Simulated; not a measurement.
## Single-point calculation of ZnSe

ZnSe (2 atoms in the cell), computed with DFT, PBE, plane waves, PAW, no spin polarisation.

The structure derives from an entry of the Crystallography Open Database. The geometry comes from this level: PBE. It belongs to a series of runs on one base structure; here: volume -3%.

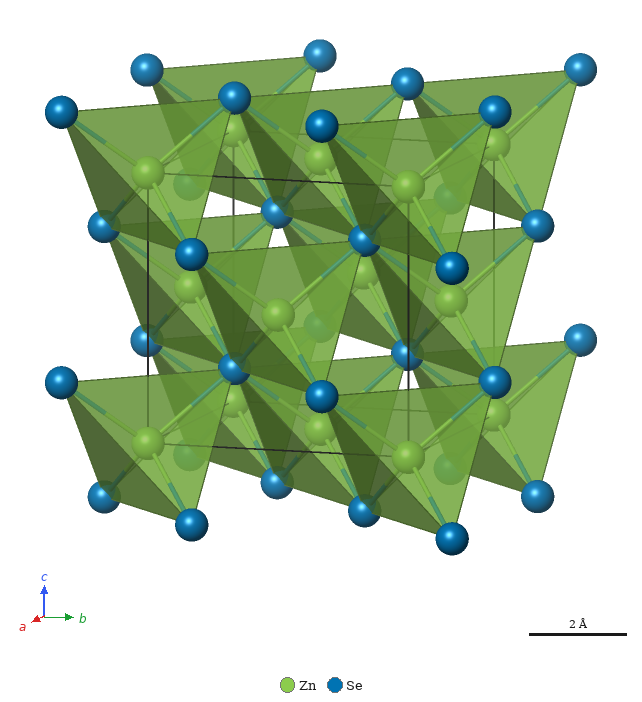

*The structure as given in the input (polyhedral view of the cell 4 times as large as that of the calculation, set on its symmetry axes, seen slightly off an axis; polyhedra are completed across the faces of the cell).*

## Summary

- outcome: converged
- space group (tolerance 0.01 Å): F-43m (216)
- electrons treated: 28
- free energy: −8789.5230 eV
- Fermi energy: 6.736 eV
- gap on the k-point mesh: 1.27 eV
- pressure: 1.91 GPa
- largest force (length of the vector): under 0.001 eV/Å
- hardware: 2 threads of Arm Neoverse V2, 24 GiB of memory available, shared host
- wall time: 0.66 s (CPU time 1.2 s)
- peak memory: 0.29 GiB

## Input file
```yaml
crystal:
  lattice:
    - [0.0, 2.8369694732, 2.8369694732]
    - [2.8369694732, 0.0, 2.8369694732]
    - [2.8369694732, 2.8369694732, 0.0]
  atoms:
    - { symbol: Zn, position: [0.0, 0.0, 0.0] }
    - { symbol: Se, position: [0.25, 0.25, 0.25] }
kpoints:
  mp_grid: { grid: [6, 6, 6] }
hamiltonian:
  xc: pbe
scf:
  occupations: { method: fixed }
  n_extra_bands: 4
output:
  forces: true
  stress: true
  eigenvalues: true
```

Command:
```bash
dft run input.yaml --threads 2 --pin off --max-ram 2764MiB --backend cpu --events-out ev --progress --plain --runs-dir out
```

## Log
```
scf.n_extra_bands = 4 over 14 filled bands (N_el = 28.0): the run solves 18 bands
Engine: dft, aarch64-unknown-linux-gnu
Pseudopotentials: kind: paw
Pseudopotential: Zn, paw, valence charge 12, recommended cutoff 420 eV (normal), Zn.paw
Pseudopotential: Se, paw, valence charge 16, recommended cutoff 420 eV (normal), Se.paw
Functional definition: PBE
  parameter kappa = 0.804
  parameter beta = 0.06672455060314922
  exchange = pbe_x(kappa = kappa, mu = beta*pi^2/3)
  correlation = pbe_c(beta = beta)
Crystal: 2 atoms, lattice volume = 45.666 Å³
Basis set: ecut = 420 eV, 893 PW (Γ), exchange–correlation on 54×54×54 points (8 copies of the dense FFT grid, shifted against one another)
Bands: 18, of which v1, the nominal top of the filled ones, is band 14 counted from 1 (13 counted from 0)
Symmetry: 24 space group operations
Space group: F-43m (ITA 216), of the structure as read, at distance tolerance 3.6e-5 Å
k-points: 16 of 216 (time reversal used)
Non-local potential: Zn, projectors of the file, l = 0: 2, l = 1: 2, l = 2: 3, l = 3: 1
Non-local potential: Se, projectors of the file, l = 0: 2, l = 1: 2, l = 2: 3, l = 3: 1
PAW form: soft (Blöchl's): semilocal exchange-correlation on the pseudo side does not see the compensation charge
PAW one-centre angular grid: Zn, 590 points (default); XC on 64 Gauss nodes
PAW one-centre angular grid: Se, 590 points (default); XC on 64 Gauss nodes
Initial density: superposition of atomic densities (neutral atoms: chi_scale 0, normalization atom), corrected by the library's trained network
Initial wavefunctions: pseudopotential atomic-orbital guess
Functional: x = pbe(κ = 0.804, μ = 0.2195149727645171), c = pbe(β = 0.06672455060314922)
SCF iter   1: F=—  HF=-8789.523081 eV  |F-HF|=—  |Δ(HF+E_count)|=         —  Δρ=6.57e-4  dr2=2.73e-4  ethr=1.77e-3  ⟨swp⟩=5.0  Hψ=1310  notcnv=0  defer=28
preconditioner: auto → none  [insulator: Δε(μ)=1.267 eV  Ē_g=11.902 eV  n_scr=14 (ndim 8)  ℏωp=23.3 eV  f_vac=0.122  ε∞_Penn≈4.8]
SCF iter   2: F=—  HF=-8789.522981 eV  |F-HF|=—  |Δ(HF+E_count)|=   1.00e-4  Δρ=3.19e-4  dr2=2.48e-5  ethr=9.76e-7  ⟨swp⟩=2.0  Hψ=675  notcnv=0  defer=28
SCF iter   3: F=—  HF=-8789.522996 eV  |F-HF|=—  |Δ(HF+E_count)|=   1.47e-5  Δρ=1.45e-4  dr2=4.52e-6  ethr=8.86e-8  ⟨swp⟩=2.8  Hψ=501  notcnv=0  defer=19
SCF iter   4: F=—  HF=-8789.522998 eV  |F-HF|=—  |Δ(HF+E_count)|=   2.64e-6  Δρ=6.70e-5  dr2=7.27e-7  ethr=1.62e-8  ⟨swp⟩=2.0  Hψ=416  notcnv=0  defer=24
SCF iter   5: F=—  HF=-8789.523001 eV  |F-HF|=—  |Δ(HF+E_count)|=   3.03e-6  Δρ=1.90e-5  dr2=1.87e-7  ethr=2.60e-9  ⟨swp⟩=2.0  Hψ=512  notcnv=0  defer=27
SCF iter   6: F=-8789.523001 eV  HF=-8789.523001 eV  |F-HF|=7.46e-9  |Δ(HF+E_count)|=   1.47e-7  Δρ=3.76e-6  dr2=4.66e-9  ethr=3.57e-10  ⟨swp⟩=7.0  Hψ=1398  notcnv=0
SCF 1 converged in 6 iterations: F = -8789.523001 eV  dr2 = 4.66e-9
  greatest PAW one-centre occupation: 1.000 electrons in one spin orbital (limit 2), on the Se atom at site 1 (counted from 0), in its partial waves of l = 2
SCF converged after 6 iterations
Free energy (F): -8789.523001 eV
Harris-Foulkes:  -8789.523001 eV  (|F-HF|=7.46e-9)
Internal energy: -8789.523001 eV  (E = F + TS)
E sigma→0 (E₀):  -8789.523001 eV
Fermi energy:    6.735925 eV
--- Per-component energies (eV) ---
  E_band       = -382.357154
  E_kinetic    = 250.093255
  E_local      = -4396.084870  (includes V_loc(G=0)·N_el)
  E_nonlocal   = 18.398812
  E_hartree    = 2036.837662
  E_xc         = -241.470371
  E_vxc        = -150.248342  (∫ρ·V_xc dr)
  E_paw        = -3739.393615  (= ΣΔE_a)
  E_vpaw       = -178.189972  (= ΣTr[D̂ρ^β])
  E_aug_tail   = -0.000877  (compensation charges beyond the density's cutoff)
  E_ewald      = -2717.902998
  E_smearing   = -0.000000  (= −TS)
  E_closure    = 0.000000  (closes the sum)
  Σ components = -8789.523001   (vs F -8789.523001, Δ=0.00e0)
--- Forces (eV/Å), atoms counted from 1 ---
  atom   1  Zn     0.00000000    -0.00000000     0.00000000
  atom   2  Se    -0.00000000     0.00000000     0.00000000
  max |Σ_I F_I| component: 2.27e-16 eV/Å
--- Stress (GPa, compression-positive) ---
        1.906231      -0.000000      -0.000000
       -0.000000       1.906231       0.000000
       -0.000000       0.000000       1.906231
  P = ⅓ Tr σ = 1.9062 GPa (19.062 kbar)
--- Band table (eV; the first three rows and the last of 16) ---
  k-point 0: bands = ["-40.1034", "-40.1034", "-40.1034", "-40.0990", "-40.0990", "-6.5043", "0.2059", "0.2059", "0.2059", "0.5738", "0.5738", "6.7359", "6.7359", "6.7359", "8.0092", "12.5452", "12.5452", "12.5452"]
  k-point 1: bands = ["-40.1034", "-40.1033", "-40.1033", "-40.0990", "-40.0990", "-6.3311", "0.2226", "0.2323", "0.2323", "0.5721", "0.5721", "4.8354", "6.4849", "6.4849", "9.2735", "12.6066", "12.9457", "12.9457"]
  k-point 2: bands = ["-40.1033", "-40.1032", "-40.1032", "-40.0990", "-40.0990", "-5.9424", "0.2768", "0.2768", "0.3768", "0.5802", "0.5802", "2.6930", "6.0596", "6.0596", "9.4093", "13.2180", "13.2180", "14.2900"]
  k-point 15: bands = ["-40.1034", "-40.1031", "-40.1030", "-40.0991", "-40.0989", "-5.4510", "0.3042", "0.4211", "0.4936", "0.5880", "0.8420", "2.0478", "4.1254", "4.1983", "11.2082", "11.5362", "14.9931", "15.3327"]
```

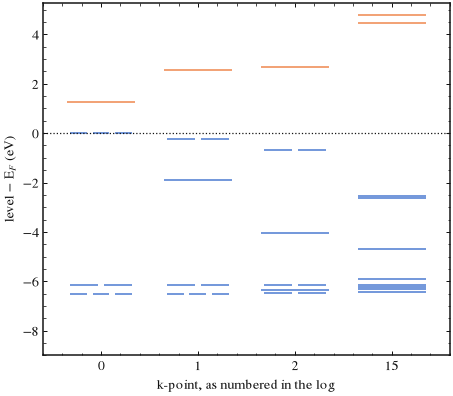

*Kohn–Sham levels near the Fermi level (dotted) at the few k-points that the log prints; levels within 0.02 eV of each other stand side by side.*

Among these points the highest filled and lowest empty levels are 1.27 eV apart, which is the gap on the mesh.
